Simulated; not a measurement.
# Bands by layer and vacuum level of the (100) face of hcp Ti (12-atom slab), part 2 of 3

How far below the vacuum do the levels of the (100) face of hcp Ti (12-atom slab) lie, and where along the normal do they sit?

DFT, PBEsol, plane-wave PAW, default files, scalar-relativistic.

So far, work function, upper face (eV): step 3 (relaxation) 4.02.

### 4. Layer-resolved bands, DOS and potential

This is the main run. States are solved along the surface zone's path and weighed by where they lie along the normal, since photoemission sees the top layers.

File input.yaml:

```yaml
crystal:
  lattice:
    - [2.95, 0.0, 0.0]
    - [0.0, 4.68, 0.0]
    - [0.0, 0.0, 27.6254663529]
  atoms:
    - { symbol: Ti, position: [1.0, 0.25, 0.7359889705] }
    - { symbol: Ti, position: [0.5, 0.75, 0.7081117666] }
    - { symbol: Ti, position: [0.5, 0.25, 0.6511986264] }
    - { symbol: Ti, position: [1.0, 0.75, 0.6207655996] }
    - { symbol: Ti, position: [1.0, 0.25, 0.561652653] }
    - { symbol: Ti, position: [0.5, 0.75, 0.530826327] }
    - { symbol: Ti, position: [0.5, 0.25, 0.469173673] }
    - { symbol: Ti, position: [1.0, 0.75, 0.438347347] }
    - { symbol: Ti, position: [1.0, 0.25, 0.3792344004] }
    - { symbol: Ti, position: [0.5, 0.75, 0.3488013736] }
    - { symbol: Ti, position: [0.5, 0.25, 0.2918882334] }
    - { symbol: Ti, position: [1.0, 0.75, 0.2640110295] }
kpoints:
  mp_grid: { grid: [12, 8, 1] }
scf:
  occupations: { method: fermi_dirac, width: 0.05 }
  n_extra_bands: 13
hamiltonian:
  xc: pbesol
  pseudopotentials: { kind: paw }
output:
  forces: true
  write_potential: true
  volumetric_format: []
  efg: { contact_densities: true }
  dos:
    projected: true
    de: 0.05
    e_range: [-30, 12]
    method: { smearing: { sigma: 0.15, scheme: gaussian } }
  eigenstates:
    kpoints:
      - [0.5, 0.0, 0.0]
      - [0.45833333, 0.0, 0.0]
      - [0.41666667, 0.0, 0.0]
      - [0.375, 0.0, 0.0]
      - [0.33333333, 0.0, 0.0]
      - [0.29166667, 0.0, 0.0]
      # [... 28 more points ...]
      - [0.5, 0.16666667, 0.0]
      - [0.5, 0.08333333, 0.0]
    e_range: [-8.0, 4.0]
    unfold:
      supercell_matrix: [[1, 0, 0], [0, 1, 0], [0, 0, 1]]
      layers:
        axis: 3
        edges: [0.119217, 0.364018, 0.399992, 0.600008, 0.635981, 0.880782]
```

Launch:

```
$ dft run input.yaml --threads 4 --pin off --max-ram 12288MiB --backend cpu --events-out ev --progress --plain --runs-dir out
```

Numbers of over 12 decimals in the logs are rounded to 6 here.

The log of the run:

```text
[...]
Crystal: 12 atoms, lattice volume = 381.397 Å³
Basis set: ecut = 420 eV, 7439 PW (Γ), exchange–correlation on 40×64×384 points (8 copies of the dense FFT grid, shifted against one another)
Bands: 85, of which v1, the nominal top of the filled ones, is band 72 counted from 1 (71 counted from 0)
Symmetry: 8 space group operations
[...]
k-points: 35 of 96
[...]
SCF iter   1: F=—  HF=-29682.955336 eV  |F-HF|=—  |Δ(HF+E_count)|=         —  Δρ=7.43e-3  dr2=5.28e-1  ethr=1.77e-3  ⟨swp⟩=10.2  Hψ=13858  notcnv=0
[...]
SCF iter   9: F=-29682.931815 eV  HF=-29682.931815 eV  |F-HF|=1.01e-9  |Δ(HF+E_count)|=   5.86e-8  Δρ=1.63e-6  dr2=1.14e-8  ethr=6.94e-11  ⟨swp⟩=15.1  Hψ=21238  notcnv=0
SCF 1 converged in 9 iterations: F = -29682.931815 eV  dr2 = 1.14e-8
[...]
SCF converged after 9 iterations
Free energy (F): -29682.931815 eV
[...]
Internal energy: -29682.775985 eV  (E = F + TS)
E sigma→0 (E₀):  -29682.853900 eV
Entropy (-TS):   -0.155830 eV (-12.986 meV/atom)
Fermi energy:    5.503426 eV
[...]
--- Forces (eV/Å), atoms counted from 1 ---
  atom   1  Ti     0.00000000     0.00000000     0.02021346
  atom   2  Ti     0.00000000     0.00000000    -0.02503538
  atom   3  Ti     0.00000000    -0.00000000     0.00313912
  atom   4  Ti    -0.00000000    -0.00000000     0.02745573
  atom   5  Ti    -0.00000000    -0.00000000    -0.26838895
  atom   6  Ti    -0.00000000     0.00000000    -0.07459848
  atom   7  Ti     0.00000000    -0.00000000     0.07459848
  atom   8  Ti     0.00000000     0.00000000     0.26838895
  atom   9  Ti     0.00000000     0.00000000    -0.02745573
  atom  10  Ti    -0.00000000     0.00000000    -0.00313912
  atom  11  Ti     0.00000000    -0.00000000     0.02503538
  atom  12  Ti    -0.00000000    -0.00000000    -0.02021346
  max |Σ_I F_I| component: 1.04e-17 eV/Å
--- PAW observables at the nuclei: V_zz in 10²¹ V/m², potentials from the cell's mean, atoms counted from 1 ---
  atom   1  Ti V_zz =    -4.151381   η = 0.7561   by run symmetry: allowed
            electrostatic potential = -2522.658276 V   contact ρ = 56645.879359 e/Å³
  atom   2  Ti V_zz =    -1.034866   η = 0.6197   by run symmetry: allowed
            electrostatic potential = -2523.030631 V   contact ρ = 56645.800394 e/Å³
  atom   3  Ti V_zz =    +1.509191   η = 0.7357   by run symmetry: allowed
            electrostatic potential = -2523.228642 V   contact ρ = 56646.013851 e/Å³
  atom   4  Ti V_zz =    +1.796847   η = 0.2047   by run symmetry: allowed
            electrostatic potential = -2523.106543 V   contact ρ = 56645.755115 e/Å³
  atom   5  Ti V_zz =    +1.666060   η = 0.3792   by run symmetry: allowed
            electrostatic potential = -2523.084047 V   contact ρ = 56645.494071 e/Å³
  atom   6  Ti V_zz =    +1.709149   η = 0.0441   by run symmetry: allowed
            electrostatic potential = -2523.047848 V   contact ρ = 56645.276808 e/Å³
  atom   7  Ti V_zz =    +1.709149   η = 0.0441   by run symmetry: allowed
            electrostatic potential = -2523.047848 V   contact ρ = 56645.276808 e/Å³
  atom   8  Ti V_zz =    +1.666060   η = 0.3792   by run symmetry: allowed
            electrostatic potential = -2523.084047 V   contact ρ = 56645.494071 e/Å³
  atom   9  Ti V_zz =    +1.796847   η = 0.2047   by run symmetry: allowed
            electrostatic potential = -2523.106543 V   contact ρ = 56645.755115 e/Å³
  atom  10  Ti V_zz =    +1.509191   η = 0.7357   by run symmetry: allowed
            electrostatic potential = -2523.228642 V   contact ρ = 56646.013851 e/Å³
  atom  11  Ti V_zz =    -1.034866   η = 0.6197   by run symmetry: allowed
            electrostatic potential = -2523.030631 V   contact ρ = 56645.800394 e/Å³
  atom  12  Ti V_zz =    -4.151381   η = 0.7561   by run symmetry: allowed
            electrostatic potential = -2522.658276 V   contact ρ = 56645.879359 e/Å³
--- Band table (eV; the first three rows and the last of 35) ---
  k-point 0: bands = [... 68 lower, 5.5392, 5.6738, 5.7114, 5.9619, 6.0388, 6.0415, 6.1328, 6.2222, ... 9 higher]
  k-point 1: bands = [... 68 lower, 5.5384, 5.5947, 5.7091, 6.0336, 6.0442, 6.1106, 6.1744, 6.1975, ... 9 higher]
  k-point 2: bands = [... 68 lower, 5.4327, 5.6805, 5.7588, 5.9256, 6.0391, 6.0674, 6.0960, 6.0961, ... 9 higher]
  k-point 34: bands = [... 68 lower, 4.8967, 4.8967, 5.1736, 5.1736, 5.4558, 5.4558, 5.7074, 5.7074, ... 9 higher]
```

Wall time 40 s (4 threads of Arm Neoverse V2, shared host); peak memory 1.6 GiB.

This step gave:

* free energy: -29682.9318 eV
* energy at zero smearing: -29682.8539 eV
* smearing term TS: 0.1558 eV
* Fermi energy: 5.503 eV
* zero of energy: Fermi level
* share of occupied states in no projected shell: 0.0322 of the occupied states in the window
* DOS at the Fermi level: 18.67 states/eV/cell
* work function, upper face: 4.027 eV
* work function, lower face: 4.027 eV

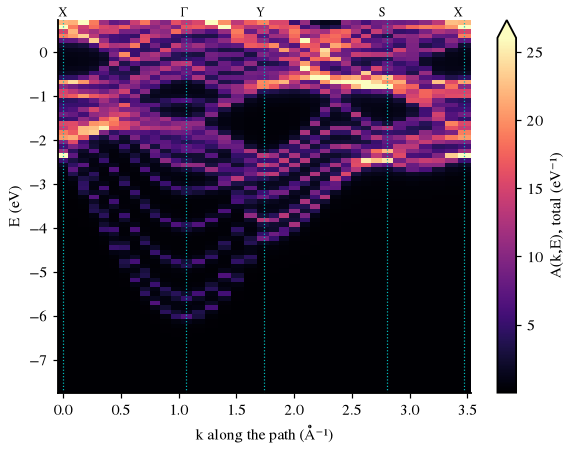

A(k,E), total over k along the path and E. Zero: Fermi level.

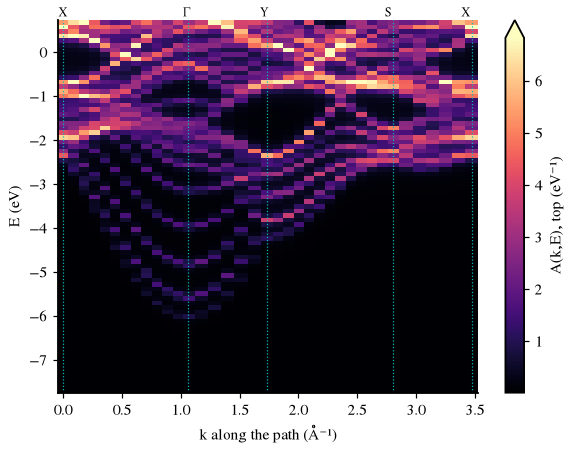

A(k,E), top over k along the path and E. Zero: Fermi level.

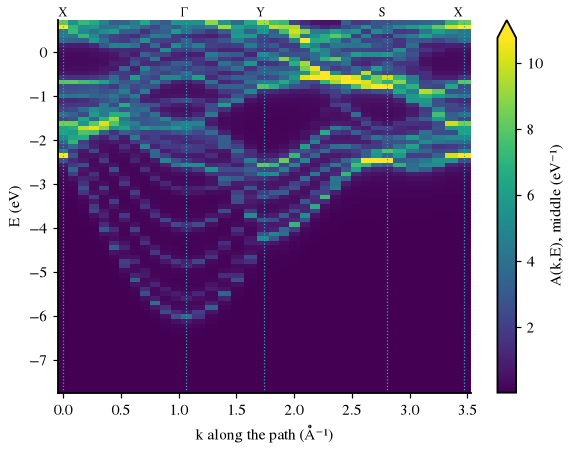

A(k,E), middle over k along the path and E. Zero: Fermi level.

Peaks of A(k,E) at the labelled points: for each region the eleven nearest the zero at most, each over 6 % of that point's highest, and the highest may be left out; weight and spread sum the levels within three half widths or 0.3 eV, so near peaks share levels. Peaks of the spectral function, the first 40 of 114 rows:

```
point  weight on  E (eV)  A (1/eV)  weight near the peak  rms spread of levels (eV)
    X      total   -2.36      26.7                     6                      0.102
    X      total   -2.08     10.36                    10                      0.214
    X      total   -1.92     23.03                     9                      0.137
    X      total   -1.64     16.11                     8                      0.159
    X      total   -1.42     8.719                     4                       0.16
    X      total   -1.26     8.301                     4                      0.189
    X      total   -0.96      21.9                     8                      0.124
    X      total   -0.72     23.75                     8                      0.124
    X      total    0.38     21.98                    10                      0.112
    X      total    0.58     31.43                    13                      0.141
    X        top   -2.34     4.659                  1.14                      0.102
    X        top   -2.08     2.365                 2.448                      0.202
    X        top   -1.92     6.962                     2                      0.123
    X        top   -1.64      2.58                 1.627                      0.171
    X        top   -1.42     2.016                 0.822                       0.16
    X        top   -1.26     2.382                 1.033                      0.184
    X        top   -0.94      7.97                 2.559                      0.114
    X        top   -0.74     7.251                 2.559                      0.114
    X        top    0.38     7.332                 2.529                      0.108
    X        top    0.56     6.837                 3.389                      0.147
    X     middle   -1.84     6.132                 3.371                      0.154
    X     middle   -1.74     6.181                 2.888                      0.113
    X     middle   -1.64     8.801                 3.248                      0.155
    X     middle   -1.42     4.036                 2.022                      0.149
    X     middle   -1.28     2.858                 1.156                      0.176
    X     middle   -0.98     4.972                 2.474                      0.201
    X     middle    -0.7     8.166                  2.14                      0.133
    X     middle     0.3     6.111                 2.696                      0.122
    X     middle     0.4     4.893                 4.025                      0.139
    X     middle    0.58     12.43                 4.296                      0.144
    X     middle    0.68     8.381                 3.461                      0.091
    Γ      total   -1.78     14.98                     5                      0.119
    Γ      total   -1.64     10.57                     5                      0.119
    Γ      total   -1.12     6.847                     1                          0
    Γ      total   -0.54     13.43                     5                      0.122
    Γ      total    -0.3     14.74                     5                      0.122
    Γ      total    0.04      8.74                     4                      0.176
    Γ      total    0.18     12.85                     4                      0.153
    Γ      total    0.54     18.14                     8                      0.126
    Γ      total    0.62      14.2                    10                      0.147
```

The DOS has structure finer than the step of the table below, so its rows give means over 1 eV, whole bins alone (the curve runs from -7.88 to 0.425 eV). Peaks (eV: height): total -1.8: 16.8, -0.7: 22.8; Ti 3d -1.8: 14.2, -0.7: 20.2; Ti 4s -5.4: 1.26, -2.5: 3.78, -0.8: 1.40; Ti 4p* -0.7: 1.35.

* holds the states left over by the projection beside any projected weight of its own. Table of DOS by E, zero at the Fermi level; means over each step; values in states/eV/cell:

```
E (eV)  total   Ti 3d  Ti 4s   Ti 4p*
    -7      0       0      0        0
    -6  0.301  9.8e-4  0.296  0.00354
    -5   1.25  0.0301   1.20   0.0283
    -4   2.32   0.244   2.00   0.0689
    -3   5.62    2.43   3.05    0.141
    -2   13.5    10.6   2.53    0.376
    -1   17.6    15.6   1.14    0.909
```

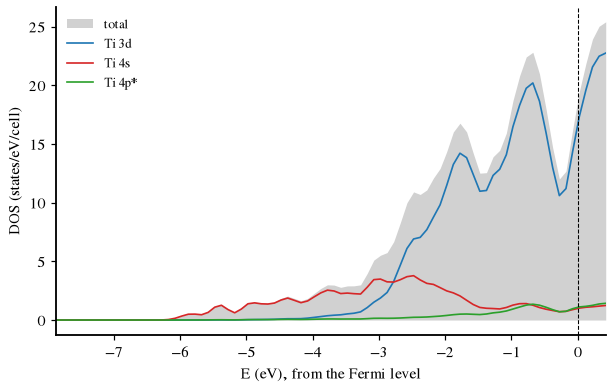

DOS, plotted against E.

This run's widths, added to any smearing of the DOS itself: Gaussian 0.45 eV, Lorentzian 0.1 eV plus 0.08 an eV of depth. Intensity against binding energy, zero at the Fermi level; values in % of the maximum within 13 eV:

```
binding energy (eV)  21.2 eV  60 eV  1486.7 eV  5414.7 eV
                 -1     1.66   1.66       1.96       1.70
                  0     43.0   45.2       42.3       23.5
                  1     89.8   88.2       91.7       55.6
                  2     59.5   56.5       80.3       85.8
                  3     15.2   14.1       47.4       88.9
                  4     3.11   2.98       25.2       56.6
                  5     1.08   1.04       14.2       33.3
                  6    0.472  0.453       4.87       11.3
                  7    0.263  0.252       1.13       2.31
```

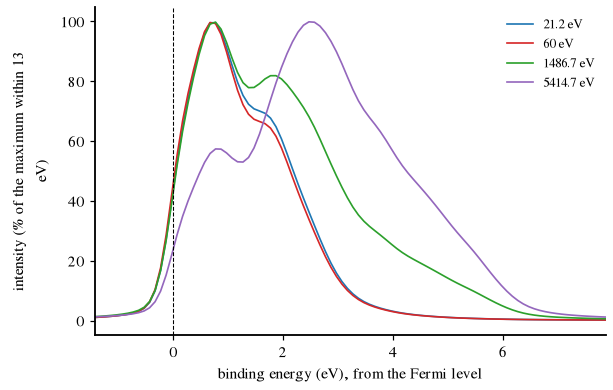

Intensity, plotted against binding energy.

Maxima picked by a test of local sharpness, so broad peaks and shoulders can be missing; peaks within 0.45 eV of a curve's cut are left out. Valence peaks, by row:

```
photon energy (eV)  binding energy (eV)  height (% of the maximum within 13 eV)  main shell  its share (%)
              21.2                 0.75                                     100       Ti 3d          99.64
                60                  0.7                                     100       Ti 3d          99.65
              1487                 1.85                                   82.02       Ti 3d           66.1
              1487                 0.75                                     100       Ti 3d           81.9
              5415                  2.5                                     100       Ti 4s          93.25
              5415                  0.8                                   57.56       Ti 4s          65.43
```

The planar mean, electrostatic potential oscillates, so the rows of the table below give means over windows of 2.45 Å about each position, cut where the curve ends. Its maxima inside the range that stand out by 2 % of the span (Å: eV): 8.9: -3.81, 11.4: -3.29, 13.8: -2.54, 16.3: -3.29, 18.7: -3.81. Its minima: 7.6: -11.2, 10.1: -10.6, 12.5: -10.5, 15.1: -10.5, 17.6: -10.6, 20.0: -11.2.

From the Fermi level. The planar mean, electrostatic potential by z; means over each step:

```
z (Å)  planar mean, electrostatic potential (eV)
 1.23                                       4.03
 3.68                                       4.00
 6.12                                     -0.183
 8.58                                      -7.38
11.03                                      -6.86
13.47                                      -6.50
15.93                                      -6.85
18.38                                      -7.20
20.83                                      -4.11
23.28                                       3.89
25.73                                       4.03
```

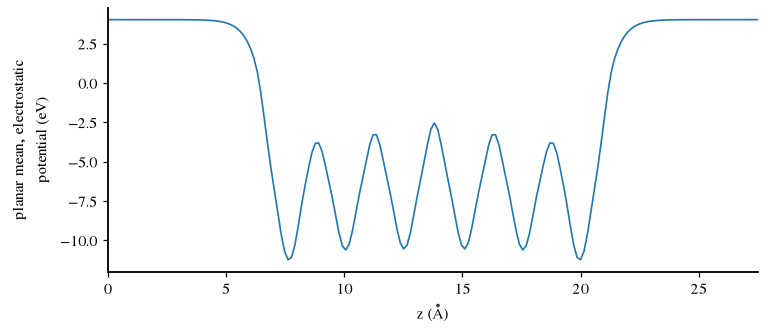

Planar mean, electrostatic potential against z.

(Part 2 of 3 ends here.)

[Logs are printed without paths, hosts, clocks, repeated set-up lines and the standing remarks that a program may print on its own settings, such as how far it seeks lower states.]

[Hosts, paths, dates, database ids (printed as entryN), source tags and the programs' standing remarks are cut or masked in the printed files.]

[Maps of the electrostatic potential energy from the program leave out the sawtooth potential of an applied field or a dipole correction, so their vacuum need not be flat; work functions include it.]
